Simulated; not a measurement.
**Ta36CuN18: geometry relaxation (part 1 of 4)**

System: Ta36CuN18 (defect cell, 55 atoms in the cell).
Method: DFT PBE, scalar-relativistic, plane waves, PAW, spin-polarised.

The structure derives from a Materials Project entry.

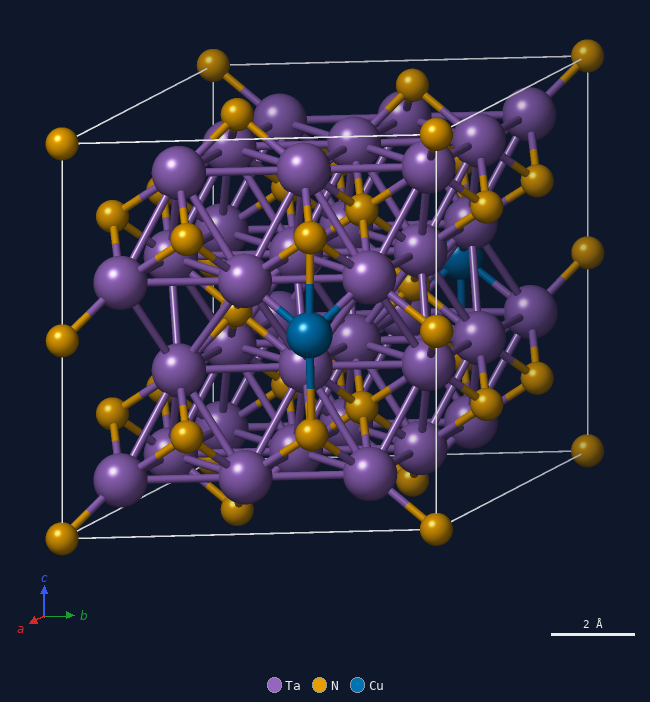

*The starting structure (ball-and-stick view of the cell of the calculation, seen slightly off an axis). An atom can appear more than once, as a periodic image.*

Near neighbours in the periodic cell (some may lie outside the picture): Ta has 1 Cu at 2.08 to 2.22 Å, 3 N at 2.11 to 2.23 Å and 12 Ta at 2.91 to 3.12 Å; Ta has 3 N at 2.10 to 2.22 Å and 12 Ta at 2.96 to 3.12 Å; N has 6 Ta at 2.10 to 2.21 Å; N has 1 Cu at 2.43 to 2.49 Å and 6 Ta at 2.13 to 2.23 Å; Cu has 2 N at 2.43 to 2.49 Å and 6 Ta at 2.08 to 2.22 Å.

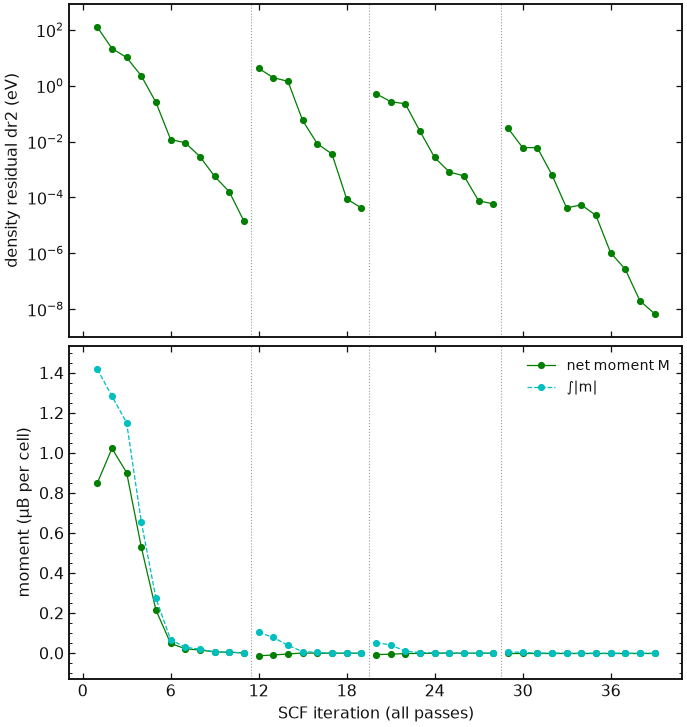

*Convergence of the self-consistent field: density residual dr2 and magnetic moment against the SCF iteration. The dotted lines part the SCF passes of the relaxation: geometry steps, rejected trials and re-solves on a re-selected basis.*

The passes take 11, 8, 9 and 11 iterations. The net moment goes from 0.8 to 0.0 μB per cell, and ∫|m| falls to zero.

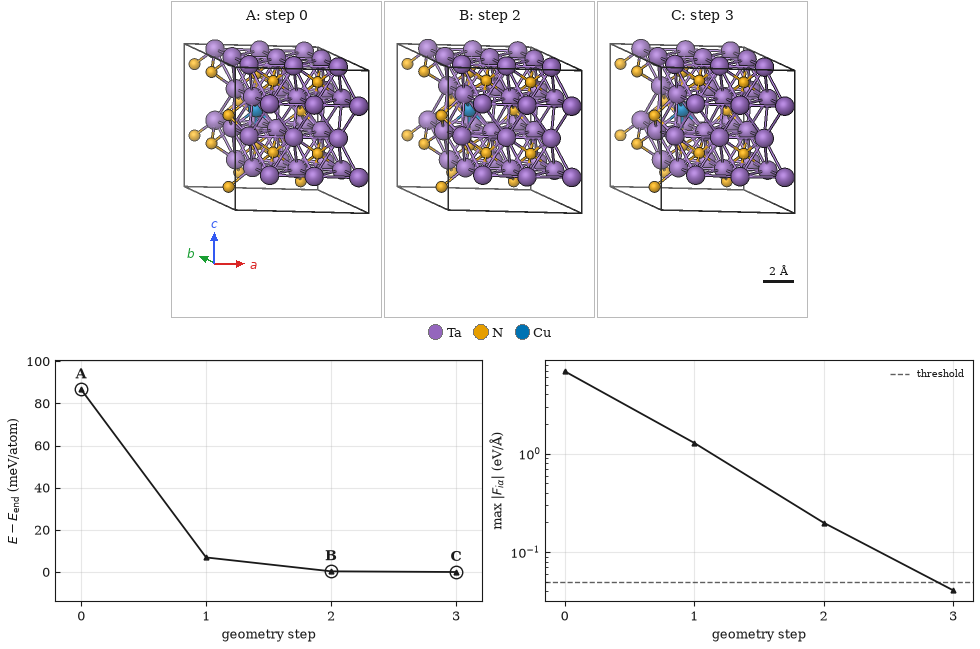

*Frames of the relaxation (ball-and-stick view of the cell of the calculation (origin shifted), seen slightly off an axis) above the curves, on which the letters mark them (the first geometry is step 0 here and step 1 in the log).*

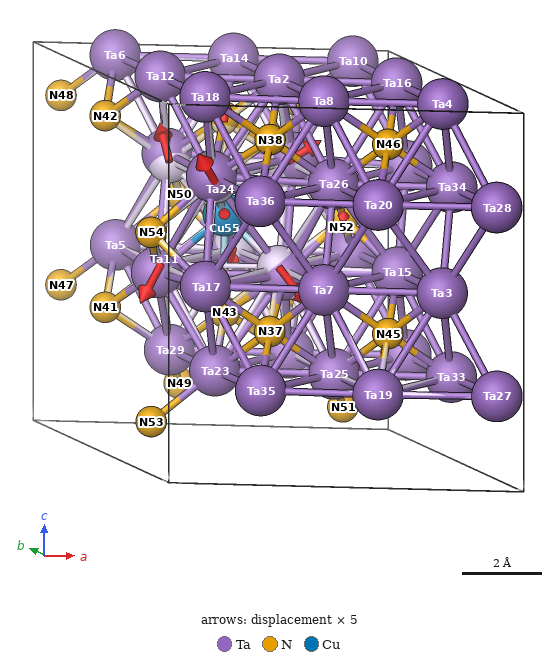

*Start (faint) and end (solid) with the displacements as red arrows, magnified 5 times (ball-and-stick view of the cell of the calculation (origin shifted), seen slightly off an axis).*

The energy falls by 86.6 meV per atom in 3 geometry steps. The largest force component goes from 6.9 to 0.041 eV/Å. The largest moves, 0.26 Å, are those of Ta1 and Ta11. Largest moves by element: Ta 0.26 Å, N 0.12 Å, Cu 0.05 Å. The cell stays as it was. Distances before and after: Ta11–Ta30 2.913 → 3.386 Å, Ta1–Ta24 2.930 → 3.392 Å, Ta13–Ta32 3.052 → 3.393 Å, Ta11–Ta24 2.976 → 3.254 Å. Among the angles that change: Ta11–N54–Ta24 86.8° → 98.9°, Ta1–N52–Ta32 87.8° → 99.0°, Ta13–N50–Ta30 89.1° → 98.9°. (Atoms are counted from 1 in the order of the input.)

The input that produced these results follows, with the program's output.

## Input file
```yaml
crystal:
  lattice:
    - [7.944858, 4.586966, 0.0]
    - [-7.944858, 4.586966, 0.0]
    - [0.0, 0.0, 9.878365]
  atoms:
    - { symbol: Ta, position: [0.10914041, 0.5535590434, 0.3829571629], spin: 0.5 }
    - { symbol: Ta, position: [0.110908, 0.555454, 0.876809] }
    - { symbol: Ta, position: [0.444241, 0.222121, 0.376809] }
    - { symbol: Ta, position: [0.444241, 0.222121, 0.876809] }
    - { symbol: Ta, position: [0.777574, 0.888787, 0.376809] }
    - { symbol: Ta, position: [0.777574, 0.888787, 0.876809] }
    - { symbol: Ta, position: [0.111213, 0.222426, 0.376809] }
    - { symbol: Ta, position: [0.111213, 0.222426, 0.876809] }
    - { symbol: Ta, position: [0.444546, 0.889092, 0.376809] }
    - { symbol: Ta, position: [0.444546, 0.889092, 0.876809] }
    - { symbol: Ta, position: [0.7803063659, 0.5609123104, 0.3801183487], spin: 0.5 }
    - { symbol: Ta, position: [0.777879, 0.555759, 0.876809] }
    - { symbol: Ta, position: [0.1102639232, 0.892338802, 0.3756710141], spin: 0.5 }
    - { symbol: Ta, position: [0.111213, 0.888787, 0.876809] }
    - { symbol: Ta, position: [0.444546, 0.555454, 0.376809] }
    - { symbol: Ta, position: [0.444546, 0.555454, 0.876809] }
    - { symbol: Ta, position: [0.777879, 0.222121, 0.376809] }
    - { symbol: Ta, position: [0.777879, 0.222121, 0.876809] }
    - { symbol: Ta, position: [0.222426, 0.111213, 0.123191] }
    - { symbol: Ta, position: [0.222426, 0.111213, 0.623191] }
    - { symbol: Ta, position: [0.555759, 0.777879, 0.123191] }
    - { symbol: Ta, position: [0.555759, 0.777879, 0.623191] }
    - { symbol: Ta, position: [0.889092, 0.444546, 0.123191] }
    - { symbol: Ta, position: [0.8880554573, 0.4427984383, 0.6204201478], spin: 0.5 }
    - { symbol: Ta, position: [0.222121, 0.444241, 0.123191] }
    - { symbol: Ta, position: [0.222121, 0.444241, 0.623191] }
    - { symbol: Ta, position: [0.555454, 0.110908, 0.123191] }
    - { symbol: Ta, position: [0.555454, 0.110908, 0.623191] }
    - { symbol: Ta, position: [0.888787, 0.777574, 0.123191] }
    - { symbol: Ta, position: [0.8851856082, 0.7735480758, 0.6203149088], spin: 0.5 }
    - { symbol: Ta, position: [0.222121, 0.777879, 0.123191] }
    - { symbol: Ta, position: [0.218769491, 0.7759942281, 0.6261939796], spin: 0.5 }
    - { symbol: Ta, position: [0.555454, 0.444546, 0.123191] }
    - { symbol: Ta, position: [0.555454, 0.444546, 0.623191] }
    - { symbol: Ta, position: [0.888787, 0.111213, 0.123191] }
    - { symbol: Ta, position: [0.888787, 0.111213, 0.623191] }
    - { symbol: "N", position: [0.0, 0.333333, 0.25] }
    - { symbol: "N", position: [0.0, 0.333333, 0.75] }
    - { symbol: "N", position: [0.333333, 0.0, 0.25] }
    - { symbol: "N", position: [0.333333, 0.0, 0.75] }
    - { symbol: "N", position: [0.666667, 0.666667, 0.25] }
    - { symbol: "N", position: [0.666667, 0.666667, 0.75] }
    - { symbol: "N", position: [-0.0022026148, 0.6660947146, 0.2471602491] }
    - { symbol: "N", position: [-0.0041754232, 0.661205773, 0.7457168462] }
    - { symbol: "N", position: [0.333333, 0.333333, 0.25] }
    - { symbol: "N", position: [0.333333, 0.333333, 0.75] }
    - { symbol: "N", position: [0.666667, 0.0, 0.25] }
    - { symbol: "N", position: [0.666667, 0.0, 0.75] }
    - { symbol: "N", position: [0.0, 0.0, 0.0] }
    - { symbol: "N", position: [0.0024223089, 0.0016033218, 0.5016700198] }
    - { symbol: "N", position: [0.333333, 0.666667, 0.0] }
    - { symbol: "N", position: [0.3352821294, 0.6700461815, 0.4951079384] }
    - { symbol: "N", position: [0.666667, 0.333333, 0.0] }
    - { symbol: "N", position: [0.6640629307, 0.3291957201, 0.5034046711] }
    - { symbol: Cu, position: [-0.0019527244, 0.6598450722, 0.4994926349], spin: 0.5 }
magnetization:
  spin_polarized: true
basis:
  ecutwfc: 420
  fft_grid_basis: typed
kpoints:
  mp_grid: { grid: [3, 3, 1] }
hamiltonian:
  xc: pbe
  pseudopotentials: { kind: paw }
scf:
  occupations: { method: gaussian, width: 0.05 }
output:
  forces: true
  stress: false
  eigenvalues: false
  bader: false
  write_density: false
  volumetric_format: npy
  populations: true
relax:
  adjacent_minimum: "off"
  max_steps: 30
  f_tol: 0.05
```

Launch command:
```bash
dft run input.yaml --threads 8 --pin off --max-ram 16384MiB --backend cpu --events-out ev --progress --plain --runs-dir out
```

## What the program printed
```
settings of this run that can trade accuracy for cost: output.eigenvalues: false. Do not mix this run's numbers with those of runs without the same settings; the input reference describes each key
Engine: dft, aarch64-unknown-linux-gnu
Pseudopotentials: kind: paw
Pseudopotential: Ta, paw, valence charge 13, recommended cutoff 420 eV (normal), Ta.paw
Pseudopotential: N, paw, valence charge 5, recommended cutoff 420 eV (normal), N.paw
Pseudopotential: Cu, paw, valence charge 19, recommended cutoff 420 eV (normal), Cu.paw
Functional definition: PBE
  parameter kappa = 0.804
  parameter beta = 0.06672455060314922
  exchange = pbe_x(kappa = kappa, mu = beta*pi^2/3)
  correlation = pbe_c(beta = beta)
Crystal: 55 atoms, lattice volume = 719.990 Å³
Basis set: ecut = 420 eV, 14121 PW (Γ), exchange–correlation on 128×128×144 points (8 copies of the dense FFT grid, shifted against one another)
Bands: 349, of which v1, the nominal top of the filled ones, is band 289 counted from 1 (288 counted from 0)
Symmetry: 1 space group operations
Space group: P1 (ITA 1), of the structure as read, at distance tolerance 9.0e-5 Å
Magnetic group: BNS 1.1 (UNI 1), of the structure as read, at distance tolerance 9.0e-5 Å
k-points: 5 of 9 (time reversal used)
Non-local potential: Ta, projectors of the file, l = 0: 3, l = 1: 2, l = 2: 2, l = 3: 1
Non-local potential: N, projectors of the file, l = 0: 2, l = 1: 2, l = 2: 1
Non-local potential: Cu, projectors of the file, l = 0: 3, l = 1: 2, l = 2: 3, l = 3: 1
PAW form: soft (Blöchl's): semilocal exchange-correlation on the pseudo side does not see the compensation charge
PAW one-centre angular grid: Ta, 590 points (default); XC on 64 Gauss nodes
PAW one-centre angular grid: N, 110 points (default); XC on 64 Gauss nodes
PAW one-centre angular grid: Cu, 590 points (default); XC on 64 Gauss nodes
Initial density: superposition of atomic densities (chi_scale 0.1, normalization cell, long waves kept (reshape's long-wave potential 0.11 eV rms))
Starting moments: Σ|m| = 3.5 μB on 7 of 55 sites
Initial wavefunctions: pseudopotential atomic-orbital guess
Functional: x = pbe(κ = 0.804, μ = 0.2195149727645171), c = pbe(β = 0.06672455060314922)
SCF iter   1: F=—  HF=-371148.129595 eV  |F-HF|=—  |Δ(HF+E_count)|=         —  Δρ=6.83e-2 (↑6.83e-2 ↓6.68e-2)  dr2=1.25e2  dr2_m=1.52e-1  M=0.850 μB ∫|m|=1.419 μB  β_m=0.30  ethr=3.10e-3  ⟨swp⟩=5.9  Hψ=11992  notcnv=0  defer=104
Mixer restart at iter 1: flushing history
preconditioner: auto → Kerker (q_TF=auto, 2.629 Å⁻¹)  [metal: Δε(μ)=0.008 eV  Ē_g=8.033 eV  σ=0.050 eV  W_gap=0.09  n_scr=212 (ndim 8)  ℏωp=23.2 eV  f_vac=0.000  D(μ)=21.89/eV (n_scr^D=144)]
spin=Collinear: Kerker preconditioning applied to the charge; magnetization (m = ρ↑ − ρ↓) channel mixes plain (no charge-response kernel on spin).
SCF iter   2: F=—  HF=-371143.901964 eV  |F-HF|=—  |Δ(HF+E_count)|=    4.23e0  Δρ=2.87e-2 (↑2.87e-2 ↓2.82e-2)  dr2=2.13e1  dr2_m=8.45e-2  M=1.023 μB ∫|m|=1.284 μB  β_m=0.27  ethr=3.10e-3  ⟨swp⟩=4.0  Hψ=9469  notcnv=0  defer=512
SCF iter   3: F=—  HF=-371139.569775 eV  |F-HF|=—  |Δ(HF+E_count)|=    4.33e0  Δρ=1.60e-2 (↑1.60e-2 ↓1.54e-2)  dr2=1.02e1  dr2_m=6.04e-2  M=0.902 μB ∫|m|=1.151 μB  β_m=0.51  ethr=3.10e-3  ⟨swp⟩=2.4  Hψ=7015  notcnv=0  defer=505
SCF iter   4: F=—  HF=-371138.169186 eV  |F-HF|=—  |Δ(HF+E_count)|=    1.40e0  Δρ=8.31e-3 (↑8.16e-3 ↓8.31e-3)  dr2=2.24e0  dr2_m=8.87e-3  M=0.530 μB ∫|m|=0.656 μB  β_m=0.61  ethr=1.76e-3  ⟨swp⟩=2.2  Hψ=6480  notcnv=0  defer=505
SCF iter   5: F=—  HF=-371137.825649 eV  |F-HF|=—  |Δ(HF+E_count)|=   3.44e-1  Δρ=2.31e-3 (↑2.28e-3 ↓2.31e-3)  dr2=2.51e-1  dr2_m=9.38e-4  M=0.215 μB ∫|m|=0.274 μB  β_m=0.81  ethr=3.89e-4  ⟨swp⟩=2.4  Hψ=6996  notcnv=0  defer=518
SCF iter   6: F=—  HF=-371137.785320 eV  |F-HF|=—  |Δ(HF+E_count)|=         —  Δρ=5.63e-4 (↑5.63e-4 ↓5.59e-4)  dr2=1.18e-2  dr2_m=7.53e-5  M=0.049 μB ∫|m|=0.067 μB  β_m=0.81  ethr=4.36e-5  ⟨swp⟩=2.0  Hψ=4716  notcnv=0  defer=518
SCF iter   7: F=—  HF=-371137.788735 eV  |F-HF|=—  |Δ(HF+E_count)|=   3.41e-3  Δρ=4.46e-4 (↑4.46e-4 ↓4.31e-4)  dr2=9.03e-3  dr2_m=8.12e-6  M=0.022 μB ∫|m|=0.030 μB  β_m=0.81  ethr=2.05e-6  ⟨swp⟩=2.2  Hψ=6152  notcnv=0  defer=512
SCF iter   8: F=—  HF=-371137.788272 eV  |F-HF|=—  |Δ(HF+E_count)|=   4.63e-4  Δρ=2.62e-4 (↑2.62e-4 ↓2.62e-4)  dr2=2.87e-3  dr2_m=3.50e-6  M=0.016 μB ∫|m|=0.020 μB  β_m=0.83  ethr=1.56e-6  ⟨swp⟩=2.0  Hψ=4818  notcnv=0  defer=512
SCF iter   9: F=—  HF=-371137.788022 eV  |F-HF|=—  |Δ(HF+E_count)|=   2.50e-4  Δρ=1.51e-4 (↑1.51e-4 ↓1.48e-4)  dr2=5.64e-4  dr2_m=3.67e-7  M=0.006 μB ∫|m|=0.007 μB  β_m=0.72  ethr=4.97e-7  ⟨swp⟩=2.0  Hψ=3706  notcnv=0  defer=512
SCF iter  10: F=—  HF=-371137.788036 eV  |F-HF|=—  |Δ(HF+E_count)|=   1.39e-5  Δρ=7.77e-5 (↑7.77e-5 ↓7.57e-5)  dr2=1.59e-4  dr2_m=2.04e-7  M=0.005 μB ∫|m|=0.006 μB  β_m=0.86  ethr=9.77e-8  ⟨swp⟩=2.2  Hψ=4764  notcnv=0  defer=506
SCF iter  11: F=-371137.788009 eV  HF=-371137.788019 eV  |F-HF|=1.06e-5  |Δ(HF+E_count)|=   1.66e-5  Δρ=2.31e-5 (↑2.30e-5 ↓2.31e-5)  dr2=1.40e-5  dr2_m=5.14e-9  M=0.001 μB ∫|m|=0.001 μB  ethr=1.08e-8  ⟨swp⟩=2.0  Hψ=11122  notcnv=0
WARN: the starting moments were not kept: the SCF closed with an absolute magnetisation of 7.6e-4 μB, where they sum to 3.5 μB in size (7 sites). That is at most 0.1 of that sum. Measured as dr2_m measures the in/out step, that magnetisation stands 3.9e-9 eV from none, at or under the dr2_threshold of 6.3e-5 eV: it is no larger than a step whose dr2_m would equal this threshold. The system may hold no moment; this SCF shows only that its start led to no more than that. To try another start: raise the starting moments (crystal.atoms[].spin, magnetization.per_species, magnetization.initial_magnetization, or on a non-collinear deck that types none of these the spinor_matrix: blocks that start its atoms; where the total moment is fixed, keep their sum and leave initial_magnetization as it is; typed ones take the place of any that the run laid by itself, positive ones on a crystal's lanthanoids without a Hubbard term where scf.initial_density.shell_occupations: [] is typed) or, if the notice of its spin-set hold's release reads "site moments contracting" or "site moments show no strong build", lengthen the hold (scf.mixing.spin_hold: { on: { confirm: 4 } }). Each may lead to a state that holds a moment. A second SCF, from the converged charge density, with the starting moments and any scf.initial_density.shell_occupations laid on it anew, would have followed, and was not run: the deck does not ask for one (magnetization.retry_lost_moments is false, the default). To let it run, set magnetization.retry_lost_moments: true and run the deck again, where that key's refused combinations let it; where memory then withholds it, that run's warning says so.
SCF 1 converged in 11 iterations: F = -371137.788009 eV  dr2 = 1.40e-5
  greatest PAW one-centre occupation: 1.000 electrons in one spin orbital (limit 2), on the Cu atom at site 54 (counted from 0), in its partial waves of l = 0
relax step   1: F+E_penalty+E_count = -371137.78800852 eV  Δ(F+E_penalty+E_count) = +0.000e0 eV  max|allowed force component| = 6.892e0 eV/Å  Δτ_max = 0.0000 Å  (11 SCF iters, dr2 threshold 6.25e-5 eV, accepted)
Initial density: handed on by an earlier stage of this run
Starting moments: Σ|m| = 3.5 μB on 7 of 55 sites; this step starts from the density that it was given
Initial wavefunctions: those handed on with the density
iter 1 solved again at ethr=7.58e-4 eV; its pass at ethr=3.10e-3 eV (dr2=4.37e0 eV) is discarded
```

The run behind this (55 atoms in its input) needed 10 min of wall time on 8 threads of Arm Neoverse N1, with a peak memory of 8.5 GiB. The host was shared with other jobs. The program was a development build.
